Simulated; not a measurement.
Run report: EuPdH3, single-point calculation

System: EuPdH3 (Pm-3m, 5 atoms in the cell).
Method: DFT PBE, scalar-relativistic, plane waves, PAW, spin-polarised.

The structure derives from an entry of the Crystallography Open Database.

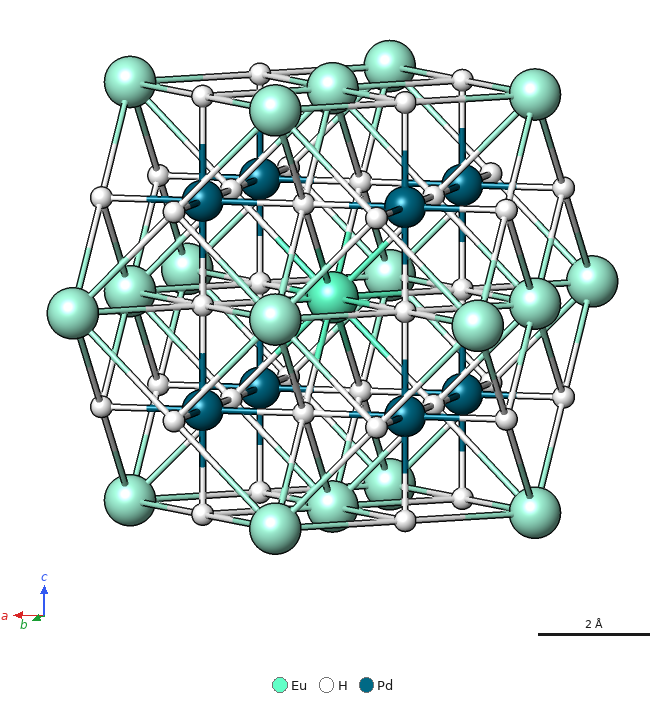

Fig. 1: The structure as given in the input (ball-and-stick view of the cell of the calculation, seen at an oblique angle; neighbours outside the cell are drawn fainter). An atom can appear more than once, as a periodic image.

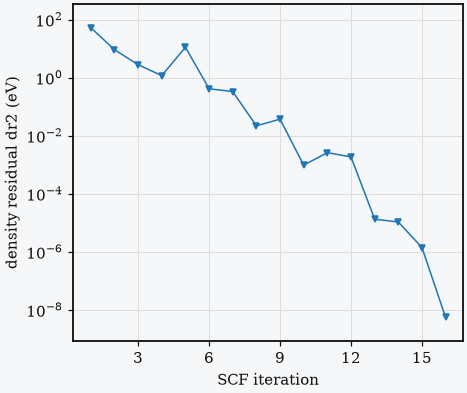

Fig. 2: Convergence of the self-consistent field: density residual dr2 against the SCF iteration. The residual falls unevenly and jumps up by a factor of two or more 2 times on the way down.

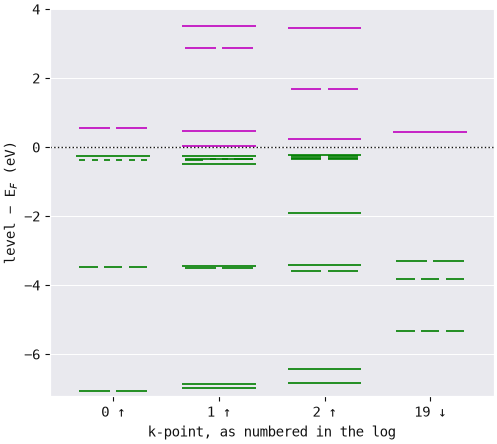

Fig. 3: Kohn–Sham levels near the Fermi level (dotted) at the few k-points that the log prints; levels within 0.02 eV of each other stand side by side. The system is metallic on the full mesh.

These pictures come from the run below.

### Input file
```yaml
crystal:
  lattice:
    - [3.81272427, 0.0, 0.0]
    - [0.0, 3.81272427, 0.0]
    - [0.0, 0.0, 3.81272427]
  atoms:
    - { symbol: Eu, position: [0.5, 0.5, 0.5], spin: 7.0 }
    - { symbol: H, position: [0.5, 0.0, 0.0] }
    - { symbol: H, position: [0.0, 0.5, 0.0] }
    - { symbol: H, position: [0.0, 0.0, 0.5] }
    - { symbol: Pd, position: [0.0, 0.0, 0.0] }
basis:
  ecutwfc: 420
kpoints:
  mp_grid: { grid: [6, 6, 6] }
hamiltonian:
  xc: pbe
scf:
  occupations: { method: gaussian, width: 0.1 }
  lower_state_search: "off"
output:
  forces: true
  stress: true
  eigenvalues: true
  populations: true
  hubbard: { sites: [{ species: Eu, l: f }] }
magnetization:
  spin_polarized: true
```

Launch command:
```bash
dft run input.yaml --threads 8 --pin off --max-ram 14336MiB --backend cpu --events-out ev --progress --plain --runs-dir out
```

### The program's output
```
Eu: projections on atomic orbitals take those of the free atom [Kr 4d10] 4f7 5s2 5p6 5d0 6s2, of charge +0.00 (hamiltonian.pseudopotentials.projection_atoms); the dataset's partial waves leave at most 1.0e-3 of an orbital's norm unspanned inside its sphere
Engine: dft, aarch64-unknown-linux-gnu
Pseudopotentials: kind: paw
Pseudopotential: Eu, paw, valence charge 17, recommended cutoff 420 eV (normal), Eu.paw
Pseudopotential: H, paw, valence charge 1, recommended cutoff 420 eV (normal), H.paw
Pseudopotential: Pd, paw, valence charge 18, recommended cutoff 420 eV (normal), Pd.paw
Functional definition: PBE
  parameter kappa = 0.804
  parameter beta = 0.06672455060314922
  exchange = pbe_x(kappa = kappa, mu = beta*pi^2/3)
  correlation = pbe_c(beta = beta)
Crystal: 5 atoms, lattice volume = 55.425 Å³
Basis set: ecut = 420 eV, 1045 PW (Γ), exchange–correlation on 54×54×54 points (8 copies of the dense FFT grid, shifted against one another)
Bands: 28, of which v1, the nominal top of the filled ones, is band 19 counted from 1 (18 counted from 0)
Symmetry: 48 space group operations
Space group: Pm-3m (ITA 221), of the structure as read, at distance tolerance 3.8e-5 Å
Magnetic group: BNS 221.92 (UNI 1594), of the structure as read, at distance tolerance 3.8e-5 Å
k-points: 20 of 216
Non-local potential: Eu, projectors of the file, l = 0: 3, l = 1: 2, l = 2: 2, l = 3: 3
Non-local potential: H, projectors of the file, l = 0: 2, l = 1: 1
Non-local potential: Pd, projectors of the file, l = 0: 2, l = 1: 2, l = 2: 2, l = 3: 1
PAW form: soft (Blöchl's): semilocal exchange-correlation on the pseudo side does not see the compensation charge
PAW one-centre angular grid: Eu, 590 points (default); XC on 64 Gauss nodes
PAW one-centre angular grid: H, 110 points (default); XC on 64 Gauss nodes
PAW one-centre angular grid: Pd, 590 points (default); XC on 64 Gauss nodes
Initial density: superposition of atomic densities (chi_scale 0.1, normalization cell)
Starting moments: Σ|m| = 7 μB on 1 of 5 sites
Initial wavefunctions: pseudopotential atomic-orbital guess
Functional: x = pbe(κ = 0.804, μ = 0.2195149727645171), c = pbe(β = 0.06672455060314922)
SCF iter   1: F=—  HF=-15792.518352 eV  |F-HF|=—  |Δ(HF+E_count)|=         —  Δρ=2.93e-1 (↑2.93e-1 ↓1.90e-1)  dr2=5.29e1  dr2_m=2.31e1  M=7.294 μB ∫|m|=7.495 μB  β_m=1.00  ethr=3.10e-3  ⟨swp⟩=5.5  Hψ=4041  notcnv=0
preconditioner: auto → Kerker (q_TF=auto, 2.562 Å⁻¹)  [metal: Δε(μ)=0.008 eV  Ē_g=9.067 eV  σ=0.100 eV  W_gap=0.04  n_scr=18 (ndim 8)  ℏωp=26.4 eV  f_vac=0.000  D(μ)=5.50/eV (n_scr^D=80)]
spin=Collinear: Kerker preconditioning applied to the charge; magnetization (m = ρ↑ − ρ↓) channel mixes plain (no charge-response kernel on spin).
SCF iter   2: F=—  HF=-15784.424342 eV  |F-HF|=—  |Δ(HF+E_count)|=    8.09e0  Δρ=6.93e-2 (↑6.74e-2 ↓6.93e-2)  dr2=9.21e0  dr2_m=4.43e-2  M=6.388 μB ∫|m|=6.539 μB  β_m=0.30  ethr=3.10e-3  ⟨swp⟩=3.9  Hψ=3134  notcnv=0  defer=43
SCF iter   3: F=—  HF=-15787.582232 eV  |F-HF|=—  |Δ(HF+E_count)|=    3.16e0  Δρ=1.08e-1 (↑1.08e-1 ↓4.84e-2)  dr2=2.81e0  dr2_m=2.88e0  M=7.249 μB ∫|m|=7.354 μB  β_m=1.00  ethr=3.10e-3  ⟨swp⟩=3.7  Hψ=2808  notcnv=0  defer=76
SCF iter   4: F=—  HF=-15787.363861 eV  |F-HF|=—  |Δ(HF+E_count)|=   2.18e-1  Δρ=4.46e-2 (↑4.46e-2 ↓1.30e-2)  dr2=1.18e0  dr2_m=2.29e-1  M=7.229 μB ∫|m|=7.285 μB  β_m=1.00  ethr=3.10e-3  ⟨swp⟩=3.0  Hψ=1980  notcnv=0  defer=74
SCF iter   5: F=—  HF=-15788.058380 eV  |F-HF|=—  |Δ(HF+E_count)|=   6.95e-1  Δρ=1.39e-1 (↑1.39e-1 ↓2.20e-2)  dr2=1.12e1  dr2_m=2.42e0  M=6.158 μB ∫|m|=6.280 μB  β_m=0.30  ethr=3.10e-3  ⟨swp⟩=3.3  Hψ=2555  notcnv=0  defer=66
SCF iter   6: F=—  HF=-15788.750513 eV  |F-HF|=—  |Δ(HF+E_count)|=   6.92e-1  Δρ=3.83e-2 (↑3.83e-2 ↓1.13e-2)  dr2=4.17e-1  dr2_m=2.99e-1  M=7.220 μB ∫|m|=7.264 μB  β_m=1.00  ethr=3.10e-3  ⟨swp⟩=3.0  Hψ=2338  notcnv=0  defer=60
SCF iter   7: F=—  HF=-15789.081572 eV  |F-HF|=—  |Δ(HF+E_count)|=   3.31e-1  Δρ=2.26e-2 (↑2.26e-2 ↓4.43e-3)  dr2=3.32e-1  dr2_m=5.35e-2  M=7.227 μB ∫|m|=7.265 μB  β_m=1.00  ethr=1.10e-3  ⟨swp⟩=2.1  Hψ=1534  notcnv=0  defer=62
SCF iter   8: F=—  HF=-15789.316065 eV  |F-HF|=—  |Δ(HF+E_count)|=   2.34e-1  Δρ=8.33e-3 (↑8.33e-3 ↓1.61e-3)  dr2=2.20e-2  dr2_m=1.11e-2  M=7.119 μB ∫|m|=7.157 μB  β_m=0.30  ethr=8.72e-4  ⟨swp⟩=2.9  Hψ=1918  notcnv=0  defer=62
Mixer restart at iter 8: flushing history
spin-set hold released at iteration 8 (site moments contracting): the magnetisation degrees of freedom join the quasi-Newton model from the next iteration; the mixer history was flushed
SCF iter   9: F=—  HF=-15789.445264 eV  |F-HF|=—  |Δ(HF+E_count)|=   1.29e-1  Δρ=6.09e-3 (↑6.09e-3 ↓2.27e-3)  dr2=3.73e-2  dr2_m=3.34e-3  M=7.195 μB ∫|m|=7.231 μB  β_m=0.30  ethr=5.78e-5  ⟨swp⟩=2.2  Hψ=1955  notcnv=0  defer=63
SCF iter  10: F=—  HF=-15789.500726 eV  |F-HF|=—  |Δ(HF+E_count)|=   5.55e-2  Δρ=2.97e-3 (↑2.97e-3 ↓1.48e-3)  dr2=9.71e-4  dr2_m=2.36e-3  M=7.155 μB ∫|m|=7.191 μB  β_m=0.44  ethr=5.78e-5  ⟨swp⟩=2.2  Hψ=1716  notcnv=0  defer=63
SCF iter  11: F=—  HF=-15789.556944 eV  |F-HF|=—  |Δ(HF+E_count)|=   5.62e-2  Δρ=3.40e-3 (↑3.40e-3 ↓9.23e-4)  dr2=2.63e-3  dr2_m=2.27e-3  M=7.156 μB ∫|m|=7.192 μB  β_m=0.62  ethr=2.55e-6  ⟨swp⟩=2.1  Hψ=1904  notcnv=0  defer=63
SCF iter  12: F=—  HF=-15789.568112 eV  |F-HF|=—  |Δ(HF+E_count)|=   1.12e-2  Δρ=2.17e-3 (↑2.17e-3 ↓3.89e-4)  dr2=1.86e-3  dr2_m=7.34e-4  M=7.162 μB ∫|m|=7.197 μB  β_m=0.81  ethr=2.55e-6  ⟨swp⟩=2.0  Hψ=1654  notcnv=0  defer=63
SCF iter  13: F=—  HF=-15789.568723 eV  |F-HF|=—  |Δ(HF+E_count)|=   6.11e-4  Δρ=1.35e-4 (↑1.35e-4 ↓7.98e-5)  dr2=1.34e-5  dr2_m=2.05e-6  M=7.173 μB ∫|m|=7.207 μB  β_m=0.72  ethr=2.55e-6  ⟨swp⟩=2.0  Hψ=1555  notcnv=0  defer=63
SCF iter  14: F=—  HF=-15789.568694 eV  |F-HF|=—  |Δ(HF+E_count)|=   2.92e-5  Δρ=1.27e-4 (↑1.27e-4 ↓4.41e-5)  dr2=1.07e-5  dr2_m=2.50e-6  M=7.174 μB ∫|m|=7.209 μB  β_m=0.86  ethr=3.52e-8  ⟨swp⟩=2.0  Hψ=1556  notcnv=0  defer=63
SCF iter  15: F=—  HF=-15789.568694 eV  |F-HF|=—  |Δ(HF+E_count)|=   2.77e-7  Δρ=4.12e-5 (↑4.12e-5 ↓1.60e-5)  dr2=1.41e-6  dr2_m=2.32e-7  M=7.174 μB ∫|m|=7.209 μB  β_m=0.88  ethr=2.80e-8  ⟨swp⟩=1.0  Hψ=1057  notcnv=0  defer=63
SCF iter  16: F=-15789.568694 eV  HF=-15789.568694 eV  |F-HF|=2.26e-10  |Δ(HF+E_count)|=   2.66e-8  Δρ=1.68e-6 (↑1.68e-6 ↓1.51e-6)  dr2=5.50e-9  dr2_m=1.22e-10  M=7.174 μB ∫|m|=7.209 μB  ethr=2.63e-10  ⟨swp⟩=9.7  Hψ=5777  notcnv=0
SCF 1 converged in 16 iterations: F = -15789.568694 eV  dr2 = 5.50e-9
  greatest PAW one-centre occupation: 1.000 electrons in one spin orbital (limit 2), on the Eu atom at site 0 (counted from 0), in its partial waves of l = 0
SCF converged after 16 iterations
Magnetization: 7.1742 μB (22.5871 up, 15.4129 down)
Absolute magnetization: 7.2100 μB (∫|ρ↑−ρ↓|, with the PAW one-centre terms)
Spin contamination: 0.0170 ħ² per cell (⟨S²⟩ above its minimum at these occupations)
Per-site moments (μB) at R_I (Å): [(6.713751711848625, 1.1121013142710057), (-0.00015664285986229353, 0.7863743806875), (-0.0001566428598623437, 0.7863743806875), (-0.00015664285986295774, 0.7863743806875), (0.068660239088983, 0.7863743806875)]
Free energy (F): -15789.568694 eV
Harris-Foulkes:  -15789.568694 eV  (|F-HF|=2.26e-10)
Internal energy: -15789.557007 eV  (E = F + TS)
E sigma→0 (E₀):  -15789.562851 eV
Entropy (-TS):   -0.011687 eV (-2.337 meV/atom)
Fermi energy:    13.585479 eV
--- Per-component energies (eV) ---
  E_band       = -225.264818
  E_kinetic    = 907.477909
  E_local      = -4199.146612  (includes V_loc(G=0)·N_el)
  E_nonlocal   = 692.202836
  E_hartree    = 1689.455455
  E_xc         = -375.149308
  E_vxc        = -452.475927  (∫ρ·V_xc dr)
  E_paw        = -10138.804850  (= ΣΔE_a)
  E_vpaw       = -552.227264  (= ΣTr[D̂ρ^β])
  E_aug_tail   = -0.003119  (compensation charges beyond the density's cutoff)
  E_ewald      = -4365.589318
  E_smearing   = -0.011687  (= −TS)
  E_closure    = -0.000000  (closes the sum)
  Σ components = -15789.568694   (vs F -15789.568694, Δ=0.00e0)
--- Forces (eV/Å), atoms counted from 1 ---
  atom   1  Eu     0.00000000    -0.00000000     0.00000000
  atom   2  H     -0.00000000     0.00000000    -0.00000000
  atom   3  H      0.00000000     0.00000000     0.00000000
  atom   4  H      0.00000000    -0.00000000     0.00000000
  atom   5  Pd    -0.00000000     0.00000000    -0.00000000
  max |Σ_I F_I| component: 9.74e-29 eV/Å
--- Stress (GPa, compression-positive) ---
       -0.648200       0.000000       0.000000
        0.000000      -0.648200       0.000000
        0.000000       0.000000      -0.648200
  P = ⅓ Tr σ = -0.6482 GPa (-6.482 kbar)
--- Band table (eV; the first three rows and the last of 40) ---
  k-point 0 ↑: bands = ["-71.7835", "-37.5215", "-37.5215", "-37.5215", "-27.9066", "-6.5922", "-6.5922", "-6.5922", "4.2891", "6.5181", "6.5181", "10.1190", "10.1190", "10.1190", "13.2128", "13.2128", "13.2128", "13.2187", "13.2187", "13.2187", "13.3194", "14.1318", "14.1318", "18.0983", "18.0983", "18.0983", "18.2024", "18.2024"]
  k-point 1 ↑: bands = ["-71.7834", "-37.5232", "-37.5214", "-37.5214", "-27.9024", "-6.6911", "-6.5855", "-6.5855", "4.6459", "6.5897", "6.7189", "10.0705", "10.0705", "10.1361", "13.1067", "13.2165", "13.2334", "13.2334", "13.2445", "13.2445", "13.3330", "13.6134", "14.0503", "16.4616", "16.4616", "17.0898", "17.9032", "18.1256"]
  k-point 2 ↑: bands = ["-71.7833", "-37.5266", "-37.5213", "-37.5213", "-27.8940", "-6.8806", "-6.5720", "-6.5720", "5.5248", "6.7424", "7.1412", "9.9806", "9.9806", "10.1706", "11.6736", "13.2334", "13.2399", "13.2746", "13.2746", "13.3146", "13.3146", "13.3621", "13.8341", "15.2675", "15.2675", "17.0375", "17.9279", "17.9712"]
  k-point 19 ↓: bands = ["-71.7127", "-37.4567", "-37.4567", "-37.4567", "-24.7591", "-4.5682", "-4.5682", "-4.5682", "8.2547", "8.2547", "8.2547", "9.7599", "9.7599", "9.7599", "10.2978", "10.2978", "14.0153", "17.7486", "17.7486", "17.7486", "18.0286", "18.0286", "18.0286", "18.4984", "20.0440", "20.0440", "20.0440", "20.6083"]
--- Löwdin populations: 5 sites ---
  site symbol       q [e]    m [muB]
     0     Eu     17.0656     7.0935
     1      H      1.1852    -0.0041
     2      H      1.1852    -0.0041
     3      H      1.1852    -0.0041
     4     Pd     17.2329     0.0745
  spilling = 0.003839 (of n_electrons = 38.000000)
--- Occupation matrices: 1 shell (Löwdin-built; ε = 2.00e-2, provisional) ---
  Eu0 f_4F: site group Oh (m-3m)
  Eu0 f_4F up     Tr n = 6.8708  λ = 0.979 0.979 0.979 0.983 0.983 0.983 0.985  [7× z3 0.14 (T1u 0.43) T1u(0.43)]
  Eu0 f_4F dn     Tr n = 0.0306  λ = 0.003 0.003 0.003 0.003 0.006 0.006 0.006  [7× z3 0.14 (T1u 0.43) T1u(0.43)]
  Tr n, λ and their labels are of the run-group-symmetrised matrices; stabiliser: 48 of 96 elements of G0×{1,Θ} (closed), max defect 3.9e-15 at τ = 4.2e-3
```

### File populations.tsv
```
# site	symbol	l	j	q_up	q_dn
# orbitals = lowdin
# n_electrons = 38.000000
# spilling = 0.003839
# projection_atom_Eu: [Kr 4d10] 4f7 5s2 5p6 5d0 6s2
0	Eu	0_5S	-	0.971897	0.974856
0	Eu	0_6S	-	0.219733	0.192865
0	Eu	1_5P	-	2.992799	2.986587
0	Eu	2_5D	-	1.024307	0.801153
0	Eu	3_4F	-	6.870818	0.030635
1	H	0_1S	-	0.590529	0.594661
2	H	0_1S	-	0.590529	0.594661
3	H	0_1S	-	0.590529	0.594661
4	Pd	0_4S	-	0.995775	0.995115
4	Pd	1_4P	-	2.997011	2.995964
4	Pd	2_4D	-	4.660906	4.588147
```

### Key numbers

```csv
quantity,value
outcome,converged
space group (tolerance 0.01 Å),Pm-3m (221)
electrons treated,38
free energy,−15789.5687 eV
Fermi energy,13.585 eV
gap on the k-point mesh,none (metallic)
net moment of the cell,7.17 μB
integrated absolute moment,7.21 μB
pressure,−0.65 GPa
largest force (length of the vector),under 0.001 eV/Å
hardware,"8 threads of Arm Neoverse V2, 24 GiB of memory available, shared host"
wall time,1.2 s (CPU time 6.7 s)
peak memory,0.41 GiB
```

### Notes

The electronic state found may not be the lowest one.
